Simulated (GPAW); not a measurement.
**Collinear magnetic orders of MnS (Rambergite) with GPAW**

A self-consistent run ends on one state, which hangs on the start. Several orders of MnS (Rambergite) are started in GPAW and their energies compared.

Program: GPAW 26.7.0. Level of theory: PBE with U = 4 eV on Mn d; plane waves with GPAW's PAW setups, scalar-relativistic. Results are calculated unless marked as measured.

The database entry behind the starting cell differs from later determinations by our own check (about 0.3 % short against later determinations), so it need not match the best structure at ambient conditions.

**1. The structure**

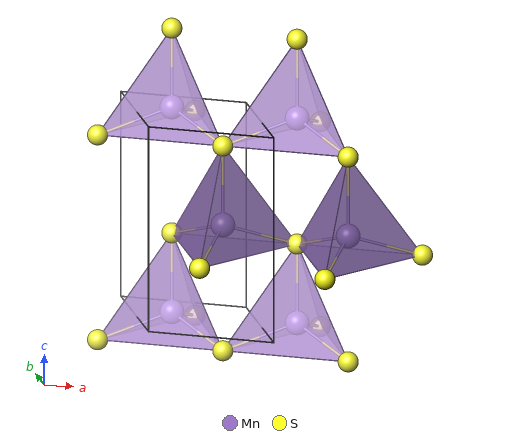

The starting structure, seen slightly off an axis (manganese light purple, sulfur yellow). 2×1×1 cells are drawn. Some periodic images of atoms are drawn too.

**2. Start 1: ferro ++**

The parallel start comes first: it fits the smallest cell, keeps the most symmetry and shows whether parallel moments form. A Hubbard term is added for the open shell, at a value in common use.

File order1.py:

```python
import json
import numpy as np
from ase import Atoms
from ase.parallel import paropen, parprint
from gpaw import GPAW

atoms = Atoms(['Mn', 'Mn', 'S', 'S'],
    cell=[[3.976, 0.0, 0.0],
         [-1.988, 3.44331701, 0.0],
         [0.0, 0.0, 6.432]],
    scaled_positions=[[0.33333333, 0.66666667, 0.0],
         [0.66666667, 0.33333333, 0.5],
         [0.33333333, 0.66666667, 0.385],
         [0.66666667, 0.33333333, 0.885]],
    pbc=True,
    magmoms=[4.5, 4.5, 0.0, 0.0])
atoms.calc = GPAW(mode={'name': 'pw', 'ecut': 550},
    xc='PBE',
    kpts={'size': (10, 10, 6), 'gamma': True},
    occupations={'name': 'fermi-dirac', 'width': 0.1},
    convergence={'density': 1e-05, 'energy': 1e-05},
    maxiter=200,
    setups={'Mn': ':d,4.0'},
    txt='order1.txt')
e = atoms.get_potential_energy(force_consistent=True)
res = {'free_energy': e, 'energy_sigma0': atoms.get_potential_energy(), 'fermi_energy': atoms.calc.get_fermi_level()}
res['moments'] = atoms.get_magnetic_moments().tolist()
res['total'] = atoms.get_magnetic_moment()
parprint('site moments (muB):', np.round(res['moments'], 3))
parprint(f"total moment: {res['total']:.3f} muB")
parprint(f'free energy: {e:.6f} eV')
atoms.calc.write('order1.gpw')
with paropen('results.json', 'w') as f:
    json.dump(res, f)
```

The run is started by

```
> OMP_NUM_THREADS=1 mpirun -n 4 gpaw python order1.py > order1.log
```

Numbers of over 12 decimals in the logs are rounded to 6 here.

Log:

```text
site moments (muB): [4.491 4.491 0.034 0.034]
total moment: 10.000 muB
free energy: -28.488005 eV

--- order1.txt ---
Input parameters:
  mode=PW(ecut=550),
  convergence={'density': 1e-05, 'energy': 1e-05},
  kpts=MonkhorstPack(size=(10, 10, 6), gamma=True),
  maxiter=200,
  occupations=Occupations(name='fermi-dirac', width=0.1),
  setups={'Mn': ':d,4.0'},
  xc=XC(name='PBE')

Diagonalizing LCAO Hamiltonian
Converting LCAO to pw mode

            S

            Mn
        S

        Mn

Atoms  # Å, Bohr magnetons
|   | symbol |         x |        y |        z |    initial magnetic moments |
|---|--------|-----------|----------|----------|-----------------------------|
| 0 |     Mn | -0.000000 | 2.295545 | 0.000000 | ( 0.0000,  0.0000,  4.5000) |
| 1 |     Mn |  1.988000 | 1.147772 | 3.216000 | ( 0.0000,  0.0000,  4.5000) |
| 2 |      S | -0.000000 | 2.295545 | 2.476320 | ( 0.0000,  0.0000,  0.0000) |
| 3 |      S |  1.988000 | 1.147772 | 5.692320 | ( 0.0000,  0.0000,  0.0000) |

Unit cell  # Å
| periodic |         x |        y |        z |  lengths |     angles |
|----------|-----------|----------|----------|----------|------------|
|      yes |  3.976000 | 0.000000 | 0.000000 | 3.976000 |  90.000000 |
|      yes | -1.988000 | 3.443317 | 0.000000 | 3.976000 |  90.000000 |
|      yes |  0.000000 | 0.000000 | 6.432000 | 6.432000 | 120.000000 |

Number of symmetries: 2

BZ-sampling:
  Number of BZ points: 600
  Number of IBZ points: 172

  Monkhorst-Pack size: [10, 10, 6]
  Monkhorst-Pack shift: [0.05, 0.05, 0.083333]

K-points  # in reciprocal-cell coordinates
|     |                                coordinates |     weight |
|-----|--------------------------------------------|------------|
|   0 | (  0.00000000,   0.00000000,   0.00000000) | 0.00166667 |
|   1 | (  0.00000000,   0.00000000,   0.16666667) | 0.00333333 |
|   2 | (  0.00000000,   0.00000000,   0.33333333) | 0.00333333 |
|   3 | (  0.00000000,   0.00000000,   0.50000000) | 0.00166667 |
|   4 | (  0.00000000,   0.10000000,  -0.33333333) | 0.00333333 |
|   5 | (  0.00000000,   0.10000000,  -0.16666667) | 0.00333333 |
|   6 | (  0.00000000,   0.10000000,   0.00000000) | 0.00333333 |
|   7 | (  0.00000000,   0.10000000,   0.16666667) | 0.00333333 |
|   8 | (  0.00000000,   0.10000000,   0.33333333) | 0.00333333 |
|   9 | (  0.00000000,   0.10000000,   0.50000000) | 0.00333333 |
| ... |                                            |            |
| 171 | (  0.50000000,   0.50000000,   0.50000000) | 0.00333333 |

Plane wave coefficients: 2603
Cutoff: 550.0 eV

Spin-components: 2 (collinear spins)
Bands:           34
Projectors:      22
Spin-degeneracy: 1
Datatype:        complex128

Parallelization:
  kpt:    4
  domain: 1
  band:   1

Density:
  Valence electrons: 42.0
  Components: 2
  Grid points: [24 24 35]
  Charge: 0.0  # |e|

Potential:
  Grid points: [24 24 35]

species:
  Mn:
    name:    Manganese
    Z:       25.0
    valence: 15
    core:    10
    charge:  0.0  # [|e|]
    Hubbard: {U: 4.0,  # eV
              l: 2,
              scale: True}
    compensation charges:
      type: gauss
      rc: 0.38  # [Å]
      lmax: 2
    cutoffs:
      filter: 2.14  # [Å]
      core: 0.86  # [Å]
    projectors
    | kind |    occ | energy [eV] | rcut [Å] |
    |------|--------|-------------|----------|
    |   3s |  2.000 |     -85.859 |    1.275 |
    |   4s |  2.000 |      -5.106 |    1.275 |
    |   3p |  6.000 |     -54.597 |    1.281 |
    |   4p |  0.000 |      -1.371 |    1.281 |
    |   3d |  5.000 |      -6.771 |    1.138 |
    |    d |        |      20.441 |    1.138 |

    Using partial waves for Mn as LCAO basis

  S:
    name:    Sulfur
    Z:       16.0
    valence: 6
    core:    10
    charge:  0.0  # [|e|]
    compensation charges:
      type: gauss
      rc: 0.24  # [Å]
      lmax: 2
    cutoffs:
      filter: 1.77  # [Å]
      core: 1.66  # [Å]
    projectors
    | kind |    occ | energy [eV] | rcut [Å] |
    |------|--------|-------------|----------|
    |   3s |  2.000 |     -17.254 |    0.974 |
    |   3p |  4.000 |      -7.008 |    0.979 |
    |    s |        |       9.957 |    0.974 |
    |    p |        |      20.203 |    0.979 |
    |    d |        |       0.000 |    0.900 |

    Using partial waves for S as LCAO basis

Reference energy: -84743.415941  # eV

eigensolver:
  PPCG
  Converge bands: occupied
  niter=2

density mixing:
  MSR1-Mixer
  Pratt-step length: 0.05
  Maximum mixing coefficient: 0.75
  Old densities: 10
  SVD Regularization: 0.005
  Good broyden scale: 1.0
  Trust region scale: 1.0
  Backstep threshold: 4.0
  History deletion threshold: 6.0
  Fourier metric: weight=20.0, sigma=0.015

occupation numbers:
  Fermi-Dirac:
    width: 0.1000  # eV

poisson solver:
  ecut: 4400.0  # eV

xc functional:
  name: PBE with 2 nearest neighbor stencil

convergence criteria:
- Maximum integral of absolute [dens]ity change: 1e-05 electrons / valence electron
- Maximum [total energy] change in last 3 cyles: 1e-05 eV / valence electron
- Maximum integral of absolute [eigenst]ate change: 4e-08 eV^2 / valence electron
maximum number of iterations: 200

SCF iterations
|iter     |      energy | eigst |  dens |  magmom |
|---------|-------------|-------|-------|---------|
|iter:   1|  -28.863404 | +0.14 |       |  +9.0087|
|iter:   2|  -28.771418 | -1.83 | -1.02 |  +9.0582|
|iter:   3|  -28.442706 | -1.73 | -1.05 |  +9.7196|
|iter:   4|  -28.479035 | -2.64 | -1.72 |  +9.8933|
|iter:   5|  -28.486598 | -3.58 | -2.03 |  +9.9674|
|iter:   6|  -28.487883 | -3.97 | -2.44 | +10.0022|
|iter:   7|  -28.487987 | -4.98 | -3.03 | +10.0011|
|iter:   8|  -28.487993c| -6.27 | -3.70 | +10.0002|
|iter:   9|  -28.487993c| -7.40c| -4.16 | +10.0001|
|iter:  10|  -28.487994c| -7.69c| -4.36 | +10.0000|
|iter:  11|  -28.487994c| -8.63c| -5.16c| +10.0000|

Converged in 11 steps
Energy contributions relative to reference atoms: (reference = -84743.415941)

Energy contributions:
  Kinetic:          59.200964
  Coulomb:         -50.642461
  Zero:              0.262070
  External:          0.000000
  Xc:              -37.308555
  Entropy:          -0.000023
  Spinorbit:         0.000000
  ----------------------------
  Free energy:     -28.488005
  Extrapolated:    -28.487994

dipole moment: (0.000002, -0.000000, -10.106348)  # |e|*Ang

Total magnetic moment: (0.000000, 0.000000, 9.999970)

Local magnetic moments
|        x |        y |        z |
|----------|----------|----------|
| 0.000000 | 0.000000 | 4.490930 |  # Mn   0
| 0.000000 | 0.000000 | 4.490930 |  # Mn   1
| 0.000000 | 0.000000 | 0.034315 |  # S    2
| 0.000000 | 0.000000 | 0.034315 |  # S    3

Fermi level: 5.270
Eigenvalues  # (at kpt = [0.000, 0.000, 0.000])
| band index |      eig [eV] | occ [0-1] |      eig [eV] | occ [0-1] |
|------------|---------------|-----------|---------------|-----------|
|          0 |       -76.880 |     1.000 |       -71.857 |     1.000 |
|        ... |               |           |               |           |
|         13 |        -1.154 |     1.000 |         1.940 |     1.000 |
|         14 |        -1.154 |     1.000 |         1.941 |     1.000 |
|         15 |        -0.809 |     1.000 |         2.136 |     1.000 |
|         16 |        -0.295 |     1.000 |         6.882 |     0.000 |
|         17 |        -0.295 |     1.000 |         7.251 |     0.000 |
|         18 |        -0.111 |     1.000 |         7.251 |     0.000 |
|         19 |        -0.111 |     1.000 |         7.411 |     0.000 |
|         20 |         0.222 |     1.000 |         8.010 |     0.000 |
|         21 |         3.616 |     1.000 |         8.011 |     0.000 |
|         22 |         3.616 |     1.000 |         8.882 |     0.000 |
|         23 |         4.362 |     1.000 |         8.882 |     0.000 |
|         24 |         4.517 |     0.999 |         9.207 |     0.000 |
|         25 |         4.517 |     0.999 |         9.311 |     0.000 |
|         26 |         5.946 |     0.001 |         9.936 |     0.000 |
|         27 |         7.463 |     0.000 |         9.936 |     0.000 |
|         28 |        10.550 |     0.000 |        11.709 |     0.000 |
|        ... |               |           |               |           |
|         33 |        12.094 |     0.000 |        12.986 |     0.000 |

Gap: 1.429 eV
Transition (v -> c):
  (s=0, k=0, n=25, [0.00, 0.00, 0.00]) -> (s=0, k=0, n=26, [0.00, 0.00, 0.00])
No difference between direct/indirect transitions
```

Elapsed: 2.8 min, on 4 MPI ranks of Intel Xeon Platinum 8259CL at 2.50GHz (Skylake/Cascade Lake), shared host; peak memory 1.4 GiB; 11 min of CPU time.

Spin moment in the augmentation sphere by atom:

```
atom  spin moment in the augmentation sphere (μB)
 Mn1                                         4.49
 Mn2                                         4.49
  S3                                         0.03
  S4                                         0.03
```

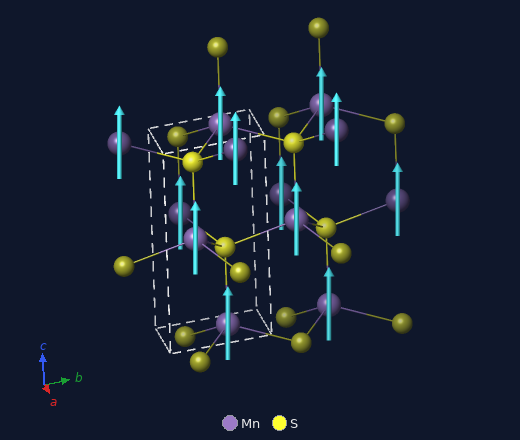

Spin moment in the augmentation sphere as arrows, the longest 4.49 μB. Up and down stand for the sign. Arrows give size and sign along the axis of quantisation, drawn up and down the page. 1×2×1 cells are drawn. Some periodic images of atoms are drawn too.

Read from the output:

```
magnetization : 10.000 μB
final state   : ferromagnetic
```

After 11 cycles the largest moment stands at 4.49 μB.

**3. Run 2 (antiferro q=(0,1/2,0) +--+)**

Another pattern of signs weighs the neighbour shells otherwise.

The cell is doubled to 8 atoms to hold this order. Its mesh is chosen so that both cells sample the same points.

File order2.py:

```python
import json
import numpy as np
from ase import Atoms
from ase.parallel import paropen, parprint
from gpaw import GPAW

atoms = Atoms(['Mn', 'Mn', 'Mn', 'Mn', 'S', 'S', 'S', 'S'],
    cell=[[3.976, 0.0, 0.0],
         [-3.976, 6.88663401, 0.0],
         [0.0, 0.0, 6.432]],
    scaled_positions=[[0.33333333, 0.33333333, 0.0],
         [0.33333333, 0.83333333, 0.0],
         [0.66666667, 0.16666667, 0.5],
         [0.66666667, 0.66666667, 0.5],
         [0.33333333, 0.33333333, 0.385],
         [0.33333333, 0.83333333, 0.385],
         [0.66666667, 0.16666667, 0.885],
         [0.66666667, 0.66666667, 0.885]],
    pbc=True,
    magmoms=[4.5, -4.5, -4.5, 4.5, 0.0, 0.0, 0.0, 0.0])
atoms.calc = GPAW(mode={'name': 'pw', 'ecut': 550},
    xc='PBE',
    kpts={'size': (10, 5, 6), 'gamma': True},
    occupations={'name': 'fermi-dirac', 'width': 0.1},
    convergence={'density': 1e-05, 'energy': 1e-05},
    maxiter=200,
    setups={'Mn': ':d,4.0'},
    txt='order2.txt')
e = atoms.get_potential_energy(force_consistent=True)
res = {'free_energy': e, 'energy_sigma0': atoms.get_potential_energy(), 'fermi_energy': atoms.calc.get_fermi_level()}
res['moments'] = atoms.get_magnetic_moments().tolist()
res['total'] = atoms.get_magnetic_moment()
parprint('site moments (muB):', np.round(res['moments'], 3))
parprint(f"total moment: {res['total']:.3f} muB")
parprint(f'free energy: {e:.6f} eV')
atoms.calc.write('order2.gpw')
with paropen('results.json', 'w') as f:
    json.dump(res, f)
```

The run is started by

```
> OMP_NUM_THREADS=1 mpirun -n 4 gpaw python order2.py > order2.log
```

Log:

```text
site moments (muB): [ 4.414e+00 -4.414e+00 -4.414e+00  4.414e+00  1.000e-03 -1.000e-03
 -1.000e-03  1.000e-03]
total moment: -0.000 muB
free energy: -57.345823 eV

--- order2.txt ---
Input parameters:
  mode=PW(ecut=550),
  convergence={'density': 1e-05, 'energy': 1e-05},
  kpts=MonkhorstPack(size=(10, 5, 6), gamma=True),
  maxiter=200,
  occupations=Occupations(name='fermi-dirac', width=0.1),
  setups={'Mn': ':d,4.0'},
  xc=XC(name='PBE')

Diagonalizing LCAO Hamiltonian
Converting LCAO to pw mode

              S

                 S
              Mn
          S
                 Mn
             S
          Mn

             Mn

Atoms  # Å, Bohr magnetons
|   | symbol |         x |        y |        z |    initial magnetic moments |
|---|--------|-----------|----------|----------|-----------------------------|
| 0 |     Mn |  0.000000 | 2.295545 | 0.000000 | ( 0.0000,  0.0000,  4.5000) |
| 1 |     Mn | -1.988000 | 5.738862 | 0.000000 | ( 0.0000,  0.0000, -4.5000) |
| 2 |     Mn |  1.988000 | 1.147772 | 3.216000 | ( 0.0000,  0.0000, -4.5000) |
| 3 |     Mn | -0.000000 | 4.591089 | 3.216000 | ( 0.0000,  0.0000,  4.5000) |
| 4 |      S |  0.000000 | 2.295545 | 2.476320 | ( 0.0000,  0.0000,  0.0000) |
| 5 |      S | -1.988000 | 5.738862 | 2.476320 | ( 0.0000,  0.0000,  0.0000) |
| 6 |      S |  1.988000 | 1.147772 | 5.692320 | ( 0.0000,  0.0000,  0.0000) |
| 7 |      S | -0.000000 | 4.591089 | 5.692320 | ( 0.0000,  0.0000,  0.0000) |

Unit cell  # Å
| periodic |         x |        y |        z |  lengths |     angles |
|----------|-----------|----------|----------|----------|------------|
|      yes |  3.976000 | 0.000000 | 0.000000 | 3.976000 |  90.000000 |
|      yes | -3.976000 | 6.886634 | 0.000000 | 7.952000 |  90.000000 |
|      yes |  0.000000 | 0.000000 | 6.432000 | 6.432000 | 120.000000 |

Number of symmetries: 1

BZ-sampling:
  Number of BZ points: 300
  Number of IBZ points: 152

  Monkhorst-Pack size: [10, 5, 6]
  Monkhorst-Pack shift: [0.05, 0.0, 0.083333]

Plane wave coefficients: 5188
Cutoff: 550.0 eV

Spin-components: 2 (collinear spins)
Bands:           55
Projectors:      44
Spin-degeneracy: 1
Datatype:        complex128

Parallelization:
  kpt:    4
  domain: 1
  band:   1

Density:
  Valence electrons: 84.0
  Components: 2
  Grid points: [24 45 35]
  Charge: 0.0  # |e|

Potential:
  Grid points: [24 45 35]

[... setups left out ...]
Reference energy: -169486.831881  # eV

eigensolver:
  PPCG
  Converge bands: occupied
  niter=2

density mixing:
  MSR1-Mixer
  Pratt-step length: 0.05
  Maximum mixing coefficient: 0.75
  Old densities: 10
  SVD Regularization: 0.005
  Good broyden scale: 1.0
  Trust region scale: 1.0
  Backstep threshold: 4.0
  History deletion threshold: 6.0
  Fourier metric: weight=20.0, sigma=0.015

occupation numbers:
  Fermi-Dirac:
    width: 0.1000  # eV

poisson solver:
  ecut: 4400.0  # eV

xc functional:
  name: PBE with 2 nearest neighbor stencil

convergence criteria:
- Maximum integral of absolute [dens]ity change: 1e-05 electrons / valence electron
- Maximum [total energy] change in last 3 cyles: 1e-05 eV / valence electron
- Maximum integral of absolute [eigenst]ate change: 4e-08 eV^2 / valence electron
maximum number of iterations: 200

SCF iterations
|iter     |      energy | eigst |  dens |  magmom |
|---------|-------------|-------|-------|---------|
|iter:   1|  -57.987235 | +0.31 |       |  -0.0000|
|iter:   2|  -57.893526 | -0.98 | -1.00 |  -0.0000|
|iter:   3|  -57.256524 | -0.74 | -1.05 |  -0.0000|
|iter:   4|  -57.332025 | -1.72 | -1.50 |  -0.0000|
|iter:   5|  -57.339015 | -2.43 | -1.99 |  -0.0000|
|iter:   6|  -57.345733 | -3.09 | -2.21 |  +0.0000|
|iter:   7|  -57.345810 | -4.12 | -3.01 |  +0.0000|
|iter:   8|  -57.345820c| -4.82 | -3.57 |  +0.0000|
|iter:   9|  -57.345821c| -5.63 | -3.83 |  +0.0000|
|iter:  10|  -57.345823c| -6.23 | -4.21 |  +0.0000|
|iter:  11|  -57.345823c| -7.10 | -4.79 |  -0.0000|
|iter:  12|  -57.345823c| -7.48c| -5.12c|  -0.0000|

Converged in 12 steps
Energy contributions relative to reference atoms: (reference = -169486.831881)

Energy contributions:
  Kinetic:         110.822281
  Coulomb:         -95.468139
  Zero:              0.546638
  External:          0.000000
  Xc:              -73.246603
  Entropy:          -0.000000
  Spinorbit:         0.000000
  ----------------------------
  Free energy:     -57.345823
  Extrapolated:    -57.345823

dipole moment: (0.000011, -0.000004, -20.194488)  # |e|*Ang

Total magnetic moment: (0.000000, 0.000000, -0.000000)

Local magnetic moments
|        x |        y |         z |
|----------|----------|-----------|
| 0.000000 | 0.000000 |  4.414471 |  # Mn   0
| 0.000000 | 0.000000 | -4.414473 |  # Mn   1
| 0.000000 | 0.000000 | -4.414470 |  # Mn   2
| 0.000000 | 0.000000 |  4.414470 |  # Mn   3
| 0.000000 | 0.000000 |  0.001235 |  # S    4
| 0.000000 | 0.000000 | -0.001235 |  # S    5
| 0.000000 | 0.000000 | -0.001234 |  # S    6
| 0.000000 | 0.000000 |  0.001234 |  # S    7

Fermi level: 5.029
Eigenvalues  # (at kpt = [0.000, 0.000, 0.000])
| band index |      eig [eV] | occ [0-1] |      eig [eV] | occ [0-1] |
|------------|---------------|-----------|---------------|-----------|
|          0 |       -76.836 |     1.000 |       -76.836 |     1.000 |
|        ... |               |           |               |           |
|         34 |         1.493 |     1.000 |         1.493 |     1.000 |
|         35 |         2.138 |     1.000 |         2.138 |     1.000 |
|         36 |         2.324 |     1.000 |         2.323 |     1.000 |
|         37 |         2.813 |     1.000 |         2.813 |     1.000 |
|         38 |         3.177 |     1.000 |         3.177 |     1.000 |
|         39 |         3.254 |     1.000 |         3.254 |     1.000 |
|         40 |         3.328 |     1.000 |         3.328 |     1.000 |
|         41 |         3.410 |     1.000 |         3.410 |     1.000 |
|         42 |         6.328 |     0.000 |         6.328 |     0.000 |
|         43 |         6.825 |     0.000 |         6.825 |     0.000 |
|         44 |         7.292 |     0.000 |         7.292 |     0.000 |
|         45 |         7.670 |     0.000 |         7.670 |     0.000 |
|         46 |         7.716 |     0.000 |         7.716 |     0.000 |
|         47 |         7.780 |     0.000 |         7.780 |     0.000 |
|         48 |         7.892 |     0.000 |         7.892 |     0.000 |
|         49 |         7.987 |     0.000 |         7.987 |     0.000 |
|        ... |               |           |               |           |
|         54 |         9.385 |     0.000 |         9.385 |     0.000 |

Gap: 2.840 eV
Transition (v -> c):
  (s=0, k=12, n=41, [0.00, 0.40, 0.00]) -> (s=1, k=0, n=42, [0.00, 0.00, 0.00])
Direct/indirect transitions are different
Direct gap: 2.918 eV
Transition at: (s=0->1, k=0, n=41, [0.00, 0.00, 0.00])
```

The job ended after 8.5 min (4 MPI ranks; peak memory 2.6 GiB).

Spin moment in the augmentation sphere by atom:

```csv
atom,spin moment in the augmentation sphere (μB)
Mn1,4.41
Mn2,-4.41
Mn3,-4.41
Mn4,4.41
S5,0.00
S6,0.00
S7,0.00
S8,0.00
```

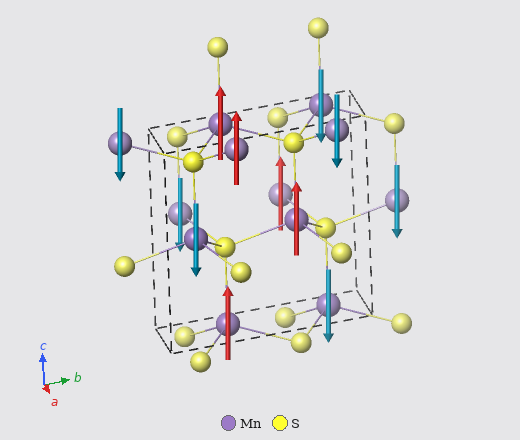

Spin moment in the augmentation sphere as arrows, the longest 4.41 μB. Up and down stand for the sign. Arrows give size and sign along the axis of quantisation, drawn up and down the page. The two directions have two colours. Some periodic images of atoms are drawn too.

Numbers from this step:

| Item | Value |
| --- | --- |
| magnetization | 0 μB |
| final state | antiferromagnetic |

It lies 92.5 meV a seeded atom under the first start, and its largest moment is 4.41 μB against 4.49 μB.

[end of part 1 of 2]

[Logs and program files are shortened in this print: banners, set-up blocks, solver, clock and traceback lines can be left out without a mark of their own.]

[Logs are printed without paths, hosts, clocks, repeated set-up lines and the standing remarks that a program may print on its own settings, such as how far it seeks lower states.]

[Hosts, paths, dates, database ids (printed as entryN), source tags and the programs' standing remarks are cut or masked in the printed files.]

[Where a cell is said to come from a database of computed structures, the database is the Materials Project.]
